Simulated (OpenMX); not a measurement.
```xyz
1
Lattice="1.7221 2.5427 4.3662 -5.3855 0.0000 0.0000 1.6560 -5.2086 0.0000" Properties=species:S:1:pos:R:3 pbc="T T T"
Cs    0.0000    0.0000    0.0000
```

Space group P-1; a structure from a database of computed crystals, not necessarily the ambient phase; changed on purpose from its base cell (cell strained at random at fixed volume).

Computed with OpenMX Kohn-Sham DFT of a periodic cell, PBE with D3, OpenMX 2013 PBE set in OpenMX 3.8.5.

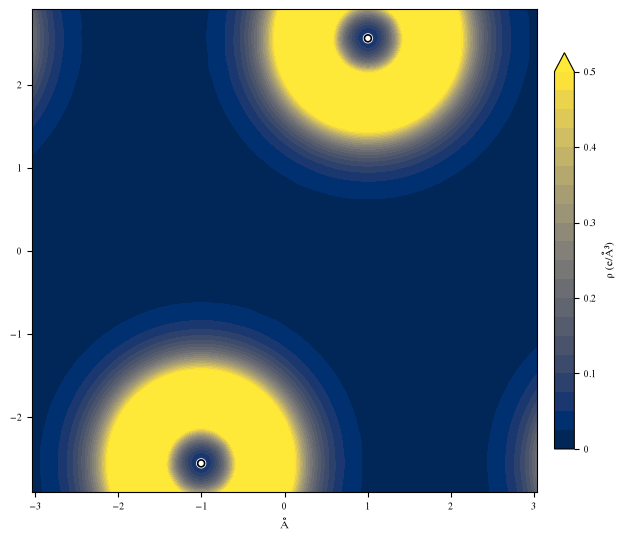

Cs. Valence electron density on the (101̄) plane of the conventional cell. Circles mark the nuclei in the plane (Cs).

Core electrons are replaced by pseudopotentials, and the valence fields are smoothed inside the atomic spheres.

Q: Describe what can be read from this map.

A:
- The section cuts through Cs sites.
- Cs–Cs (5.50 Å): ρ is about 0.01 e/Å³ halfway.
- Between the atoms the lowest density in this plane is 0.01 e/Å³.

Cost: the OpenMX run behind this took 2.6 min on one thread of Intel Xeon Platinum 8259CL (Skylake/Cascade Lake). The host was shared with other jobs, which can slow a run.
